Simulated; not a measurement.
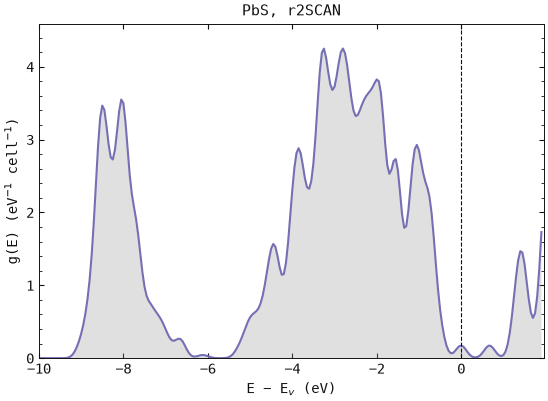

Density of states. Energies are counted from the top of the valence band. The curve is built from the levels of the k mesh with Gaussians 0.3 eV wide, which also blur the band edges.

Input of the run:

```
crystal:
  lattice:
    - [2.9546766125, -2.9689065328, 0.2919334187]
    - [2.9546766125, 2.9689065328, 0.2919334187]
    - [-0.5836033582, 0.0, 5.9955110515]
  atoms:
    - { symbol: Pb, position: [0.749984829, 0.749984829, 0.7500022824] }
    - { symbol: Pb, position: [0.250015171, 0.250015171, 0.2499977176] }
    - { symbol: S, position: [0.2500755424, 0.2500755424, 0.750027957] }
    - { symbol: S, position: [0.7499244576, 0.7499244576, 0.249972043] }
kpoints:
  mp_grid: { grid: [6, 6, 4] }
  band_path:
    path:
      - [0.0, 0.0, 0.0]
      - [0.0, 0.0, 0.5]
      - [-0.4998273751, 0.4998273751, 0.5]
      - [-0.5, 0.5, 0.0]
      - [-0.5, 0.0, 0.5]
      - [-0.5, 0.0, 0.0]
      - [0.0, 0.5, 0.5]
    npoints: 1
hamiltonian:
  xc: r2scan
scf:
  occupations: { method: fixed }
  n_extra_bands: 5
output:
  forces: true
  stress: true
  eigenvalues: true
```

Run as:
```bash
dft run input.yaml --threads 4 --pin off --max-ram 3686MiB --backend cpu --events-out ev --progress --plain --runs-dir out
```

Is there a gap at the Fermi level, and how wide?

Answer. There is a gap; over the k points computed it is 0.66 eV (direct among those points).

How wide is the upper valence band?

Answer. The upper group of valence states starts about 5.2 eV under the valence-band top, with a gap beneath it; it holds about 12 electrons a cell.

Spin-orbit coupling is left out, which matters for Pb.

The r2SCAN single point behind this (4 atoms in its input) needed 11 s on 4 threads of Arm Neoverse N1, with a peak memory of 0.63 GiB. The host was shared, so the time is rough. The program was a development build.
